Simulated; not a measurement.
Single-point calculation of La3AgHg6 (part 1 of 2)

- system: La3AgHg6 (slab, 10 atoms in the cell)
- method: DFT, PBE, plane waves, PAW, Ueff = 4 eV on Ag d, no spin polarisation

The structure derives from an entry of the Crystallography Open Database. Figures and captions count atoms from 1; the log counts them from 0 in places.

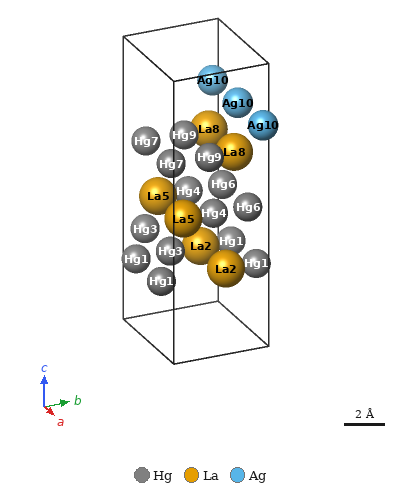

*The input geometry (spheres-only view of the 2 × 1 repeat of the cell, with the vacuum cut short, seen slightly off an axis; atoms are numbered from 1 in the order of the input).*

Key numbers

| quantity | value |
| --- | --- |
| outcome | converged |
| electrons treated | 172 |
| free energy | −109223.3084 eV |
| Fermi energy | 2.743 eV |
| gap on the k-point mesh | none (metallic) |
| largest force (length of the vector) | 0.512 eV/Å |
| hardware | 4 threads of Arm Neoverse V2, 24 GiB of memory available, shared host |
| wall time | 83 s (CPU time 5.5 min) |
| peak memory | 3.1 GiB |

Remarks

Settings chosen away from the usual ones: hamiltonian.hubbard set to {"sites": [{"species": "Ag", "l": "d", "u_eff": 4.0}], "double_counting": "amf"}; kpoints.mp_grid.grid set to [8, 6, 1] (from [6, 5, 1]). Spin–orbit coupling is left out, which matters for Hg.

The input
```yaml
crystal:
  lattice:
    - [5.0975928362, 0.0, 0.0]
    - [-2.5487964181, 5.6891591591, 0.0]
    - [0.0, 0.0, 25.4973353563]
  atoms:
    - { symbol: Hg, position: [0.500888318, 0.0017766361, 0.3333681689] }
    - { symbol: La, position: [0.8010685479, 0.6021370958, 0.3515688835] }
    - { symbol: Hg, position: [0.1012487778, 0.2024975555, 0.3697695981] }
    - { symbol: Hg, position: [0.301956866, 0.6039137319, 0.4425795008] }
    - { symbol: La, position: [0.6024154562, 0.2060380477, 0.4602101176] }
    - { symbol: Hg, position: [0.90240406, 0.8055452435, 0.4759414523] }
    - { symbol: Hg, position: [0.1032050032, 0.2106126151, 0.5505348466] }
    - { symbol: La, position: [0.3968565577, 0.7957492065, 0.5666347999] }
    - { symbol: Hg, position: [0.7222492402, 0.4485655614, 0.5832272034] }
    - { symbol: Ag, position: [0.9722492402, 0.9485655614, 0.6427367366] }
basis:
  ecutwfc: 420
kpoints:
  mp_grid: { grid: [8, 6, 1] }
hamiltonian:
  xc: pbe
  hubbard: { sites: [{ species: Ag, l: d, u_eff: 4.0 }], double_counting: amf }
scf:
  occupations: { method: gaussian, width: 0.1 }
output:
  forces: true
  eigenvalues: true
efield:
  axis: 3
  dipole_correction: true
  ramp_width: 0.04
```

Run as:
```bash
dft run input.yaml --threads 4 --pin off --max-ram 10240MiB --backend cpu --events-out ev --progress --plain --runs-dir out
```

Log
```
Hg: projections on atomic orbitals take those of the free atom [Kr 4d10 4f14] 5s2 5p6 5d10 6s2, of charge +0.00 (hamiltonian.pseudopotentials.projection_atoms); the dataset's partial waves leave at most 1.0e-4 of an orbital's norm unspanned inside its sphere
La: projections on atomic orbitals take those of the free atom [Kr 4d10] 4f0 5s2 5p6 5d1 6s2, of charge +0.00 (hamiltonian.pseudopotentials.projection_atoms); the dataset's partial waves leave at most 1.9e-5 of an orbital's norm unspanned inside its sphere
Ag: projections on atomic orbitals take those of the free atom [Ar 3d10] 4s2 4p6 4d10 5s1, of charge +0.00 (hamiltonian.pseudopotentials.projection_atoms); the dataset's partial waves leave at most 1.2e-5 of an orbital's norm unspanned inside its sphere
Engine: dft, aarch64-unknown-linux-gnu
Pseudopotentials: kind: paw
Pseudopotential: Hg, paw, valence charge 20, recommended cutoff 420 eV (normal), Hg.paw
Pseudopotential: La, paw, valence charge 11, recommended cutoff 420 eV (normal), La.paw
Pseudopotential: Ag, paw, valence charge 19, recommended cutoff 420 eV (normal), Ag.paw
Functional definition: PBE
  parameter kappa = 0.804
  parameter beta = 0.06672455060314922
  exchange = pbe_x(kappa = kappa, mu = beta*pi^2/3)
  correlation = pbe_c(beta = beta)
Crystal: 10 atoms, lattice volume = 739.449 Å³
Basis set: ecut = 420 eV, 14499 PW (Γ), exchange–correlation on 72×90×360 points (8 copies of the dense FFT grid, shifted against one another)
Bands: 104, of which v1, the nominal top of the filled ones, is band 86 counted from 1 (85 counted from 0)
Symmetry: 1 space group operations
Space group: P1 (ITA 1), of the structure as read, at distance tolerance 9.0e-5 Å
k-points: 26 of 48 (time reversal used)
Non-local potential: Hg, projectors of the file, l = 0: 3, l = 1: 2, l = 2: 2, l = 3: 1
Non-local potential: La, projectors of the file, l = 0: 3, l = 1: 2, l = 2: 2, l = 3: 3
Non-local potential: Ag, projectors of the file, l = 0: 3, l = 1: 2, l = 2: 2, l = 3: 1
PAW form: soft (Blöchl's): semilocal exchange-correlation on the pseudo side does not see the compensation charge
PAW one-centre angular grid: Hg, 590 points (default); XC on 64 Gauss nodes
PAW one-centre angular grid: La, 590 points (default); XC on 64 Gauss nodes
PAW one-centre angular grid: Ag, 590 points (default); XC on 64 Gauss nodes
Initial density: superposition of atomic densities (neutral atoms: chi_scale 0, normalization atom)
Initial wavefunctions: pseudopotential atomic-orbital guess
Functional: x = pbe(κ = 0.804, μ = 0.2195149727645171), c = pbe(β = 0.06672455060314922)
SCF iter   1: F=—  HF=-109226.394318 eV  |F-HF|=—  |Δ(HF+E_count)|=         —  Δρ=2.67e-2  dr2=1.93e1  ethr=3.10e-3  p=-0.000 e·Å  D=-1.56e-6 V/Å  ΔV_dip=0.00 eV  dr2_dipole=5.49e-2  V_vac-E_F(+/−)=5.05/5.05 eV  ⟨swp⟩=7.9  Hψ=10956  notcnv=0
efield: sawtooth ramp at fractional position 0.9681 (placed from the atoms, in the widest stretch of the axis that holds none; the zero of the levels goes with the place), width 0.0400; the density the first Hamiltonian is built on has a dipole p = -0.000 e·Å; the dipole correction subtracts the counter field D = -1.56e-6 V/Å, which shifts the + side's vacuum level by +0.00 eV against the − side's; the planar-averaged density in the ramp window peaks in size at 4.5e-6 e/Å³
preconditioner: auto → LDOS  [metal: Δε(μ)=0.012 eV  Ē_g=7.946 eV  σ=0.100 eV  W_gap=0.07  n_scr=118 (ndim 8)  ℏωp=14.3 eV  f_vac=0.585  D(μ)=9.93/eV (n_scr^D=58)  β→1.0]
SCF iter   2: F=—  HF=-109223.667061 eV  |F-HF|=—  |Δ(HF+E_count)|=    2.73e0  Δρ=1.51e-2  dr2=2.16e0  ethr=3.10e-3  p=0.023 e·Å  D=5.60e-3 V/Å  ΔV_dip=-0.14 eV  dr2_dipole=6.69e-2  V_vac-E_F(+/−)=3.84/3.98 eV  ⟨swp⟩=4.5  Hψ=5652  notcnv=0  defer=288
SCF iter   3: F=—  HF=-109223.431851 eV  |F-HF|=—  |Δ(HF+E_count)|=   2.35e-1  Δρ=7.13e-3  dr2=7.93e-1  ethr=1.25e-3  p=-0.018 e·Å  D=-4.44e-3 V/Å  ΔV_dip=0.11 eV  dr2_dipole=1.84e-4  V_vac-E_F(+/−)=3.88/3.76 eV  ⟨swp⟩=3.2  Hψ=5502  notcnv=0  defer=297
SCF iter   4: F=—  HF=-109223.347371 eV  |F-HF|=—  |Δ(HF+E_count)|=   8.45e-2  Δρ=3.98e-3  dr2=2.20e-1  ethr=4.61e-4  p=-0.048 e·Å  D=-1.18e-2 V/Å  ΔV_dip=0.30 eV  dr2_dipole=5.80e-3  V_vac-E_F(+/−)=3.88/3.58 eV  ⟨swp⟩=2.6  Hψ=5433  notcnv=0  defer=279
SCF iter   5: F=—  HF=-109223.311758 eV  |F-HF|=—  |Δ(HF+E_count)|=   3.56e-2  Δρ=1.22e-3  dr2=3.04e-2  ethr=1.28e-4  p=-0.057 e·Å  D=-1.38e-2 V/Å  ΔV_dip=0.35 eV  dr2_dipole=2.96e-5  V_vac-E_F(+/−)=3.82/3.47 eV  ⟨swp⟩=2.3  Hψ=4922  notcnv=0  defer=268
SCF iter   6: F=—  HF=-109223.309368 eV  |F-HF|=—  |Δ(HF+E_count)|=   2.39e-3  Δρ=6.95e-4  dr2=8.85e-3  ethr=1.77e-5  p=-0.064 e·Å  D=-1.56e-2 V/Å  ΔV_dip=0.40 eV  dr2_dipole=2.99e-4  V_vac-E_F(+/−)=3.82/3.42 eV  ⟨swp⟩=2.1  Hψ=2733  notcnv=0  defer=268
SCF iter   7: F=—  HF=-109223.308575 eV  |F-HF|=—  |Δ(HF+E_count)|=   7.94e-4  Δρ=3.77e-4  dr2=2.10e-3  ethr=5.15e-6  p=-0.066 e·Å  D=-1.63e-2 V/Å  ΔV_dip=0.41 eV  dr2_dipole=2.86e-5  V_vac-E_F(+/−)=3.82/3.41 eV  ⟨swp⟩=2.7  Hψ=4464  notcnv=0  defer=268
SCF iter   8: F=—  HF=-109223.308371 eV  |F-HF|=—  |Δ(HF+E_count)|=   2.03e-4  Δρ=1.94e-4  dr2=4.94e-4  ethr=1.22e-6  p=-0.067 e·Å  D=-1.63e-2 V/Å  ΔV_dip=0.42 eV  dr2_dipole=9.54e-6  V_vac-E_F(+/−)=3.82/3.40 eV  ⟨swp⟩=2.0  Hψ=4080  notcnv=0  defer=268
SCF iter   9: F=—  HF=-109223.308393 eV  |F-HF|=—  |Δ(HF+E_count)|=   2.15e-5  Δρ=1.17e-4  dr2=1.39e-4  ethr=2.87e-7  p=-0.066 e·Å  D=-1.62e-2 V/Å  ΔV_dip=0.41 eV  dr2_dipole=6.86e-9  V_vac-E_F(+/−)=3.82/3.41 eV  ⟨swp⟩=2.0  Hψ=4497  notcnv=0  defer=268
SCF iter  10: F=—  HF=-109223.308409 eV  |F-HF|=—  |Δ(HF+E_count)|=   1.62e-5  Δρ=6.42e-5  dr2=4.86e-5  ethr=8.07e-8  p=-0.066 e·Å  D=-1.61e-2 V/Å  ΔV_dip=0.41 eV  dr2_dipole=1.54e-6  V_vac-E_F(+/−)=3.82/3.41 eV  ⟨swp⟩=2.1  Hψ=3983  notcnv=0  defer=268
SCF iter  11: F=—  HF=-109223.308423 eV  |F-HF|=—  |Δ(HF+E_count)|=   1.39e-5  Δρ=3.69e-5  dr2=1.60e-5  ethr=2.83e-8  p=-0.066 e·Å  D=-1.61e-2 V/Å  ΔV_dip=0.41 eV  dr2_dipole=8.73e-7  V_vac-E_F(+/−)=3.82/3.41 eV  ⟨swp⟩=2.0  Hψ=4155  notcnv=0  defer=268
SCF iter  12: F=—  HF=-109223.308425 eV  |F-HF|=—  |Δ(HF+E_count)|=   1.45e-6  Δρ=1.88e-5  dr2=3.12e-6  ethr=9.32e-9  p=-0.066 e·Å  D=-1.62e-2 V/Å  ΔV_dip=0.41 eV  dr2_dipole=7.77e-11  V_vac-E_F(+/−)=3.82/3.41 eV  ⟨swp⟩=2.0  Hψ=3892  notcnv=0  defer=268
SCF iter  13: F=—  HF=-109223.308425 eV  |F-HF|=—  |Δ(HF+E_count)|=   3.98e-7  Δρ=1.04e-5  dr2=1.24e-6  ethr=1.81e-9  p=-0.066 e·Å  D=-1.62e-2 V/Å  ΔV_dip=0.41 eV  dr2_dipole=7.01e-8  V_vac-E_F(+/−)=3.82/3.41 eV  ⟨swp⟩=2.0  Hψ=4406  notcnv=0  defer=268
SCF iter  14: F=—  HF=-109223.308425 eV  |F-HF|=—  |Δ(HF+E_count)|=   3.45e-7  Δρ=5.99e-6  dr2=3.14e-7  ethr=7.18e-10  p=-0.066 e·Å  D=-1.62e-2 V/Å  ΔV_dip=0.41 eV  dr2_dipole=1.48e-9  V_vac-E_F(+/−)=3.82/3.41 eV  ⟨swp⟩=2.0  Hψ=4117  notcnv=0  defer=268
SCF iter  15: F=—  HF=-109223.308425 eV  |F-HF|=—  |Δ(HF+E_count)|=   6.29e-8  Δρ=4.28e-6  dr2=1.59e-7  ethr=5.81e-11  p=-0.066 e·Å  D=-1.62e-2 V/Å  ΔV_dip=0.41 eV  dr2_dipole=3.03e-9  V_vac-E_F(+/−)=3.82/3.41 eV  ⟨swp⟩=17.5  Hψ=18271  notcnv=0
SCF iter  16: F=-109223.308425 eV  HF=-109223.308425 eV  |F-HF|=1.99e-8  |Δ(HF+E_count)|=   2.19e-8  Δρ=2.29e-6  dr2=4.55e-8  ethr=5.81e-11  p=-0.066 e·Å  D=-1.62e-2 V/Å  ΔV_dip=0.41 eV  dr2_dipole=2.82e-11  V_vac-E_F(+/−)=3.82/3.41 eV  ⟨swp⟩=5.1  Hψ=9846  notcnv=0
SCF 1 converged in 16 iterations: F = -109223.308425 eV  dr2 = 4.55e-8
  greatest PAW one-centre occupation: 1.000 electrons in one spin orbital (limit 2), on the Ag atom at site 9 (counted from 0), in its partial waves of l = 0
```

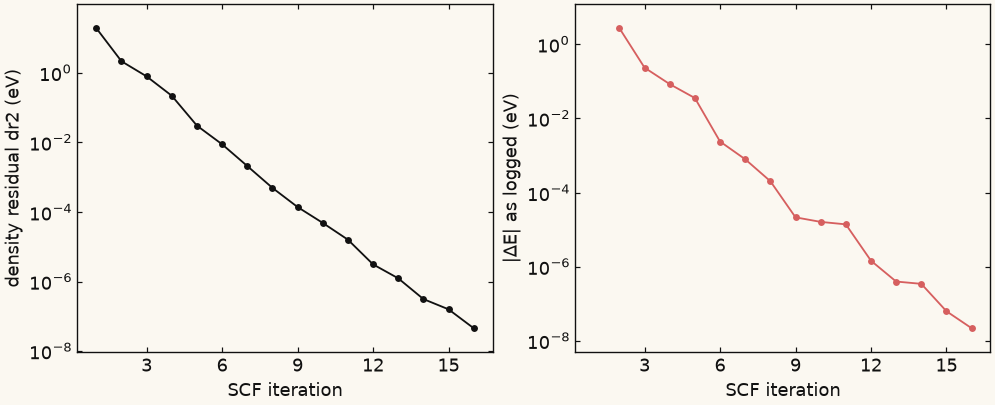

*Convergence of the self-consistent field: density residual dr2 and size of the energy change against the SCF iteration.*

The residual falls at every step.

```
SCF converged after 16 iterations
Free energy (F): -109223.308425 eV
Harris-Foulkes:  -109223.308425 eV  (|F-HF|=1.99e-8)
Internal energy: -109223.256979 eV  (E = F + TS)
E sigma→0 (E₀):  -109223.282702 eV
Entropy (-TS):   -0.051447 eV (-5.145 meV/atom)
Fermi energy:    2.742822 eV
Dipole field:    D = -0.016162 V/Å  (p = -0.066045 e·Å, saw-weighted, corrected)
Work function:   Φ+ = 3.8196 eV   Φ− = 3.4075 eV
Levels:          The Fermi level and band energies are counted from a zero that moves with the ramp; work functions are not
--- Per-component energies (eV) ---
  E_band       = -4753.820168
  E_kinetic    = 4722.824264
  E_local      = -184535.948599  (includes V_loc(G=0)·N_el)
  E_nonlocal   = 792.258397
  E_hartree    = 89883.905207
  E_xc         = -1925.708848
  E_vxc        = -2251.522755  (∫ρ·V_xc dr)
  E_hubbard    = -0.000392  (on-site DFT+U / exact-exchange correction)
  E_vhub       = -0.000784  (the Hubbard potential's part of the band-sum identity)
  E_paw        = -79815.048907  (= ΣΔE_a)
  E_vpaw       = -3248.644907  (= ΣTr[D̂ρ^β])
  E_aug_tail   = 0.005928  (compensation charges beyond the density's cutoff)
  E_efield     = 0.000534  (sawtooth field / dipole correction)
  E_vefield    = -0.601425  (∫n·V_field dr)
  E_ewald      = 61654.455436
  E_smearing   = -0.051447  (= −TS)
  E_closure    = -0.000000  (closes the sum)
  Σ components = -109223.308425   (vs F -109223.308425, Δ=0.00e0)
DFT+U double counting: amf (around mean field; hamiltonian.hubbard.double_counting)
```
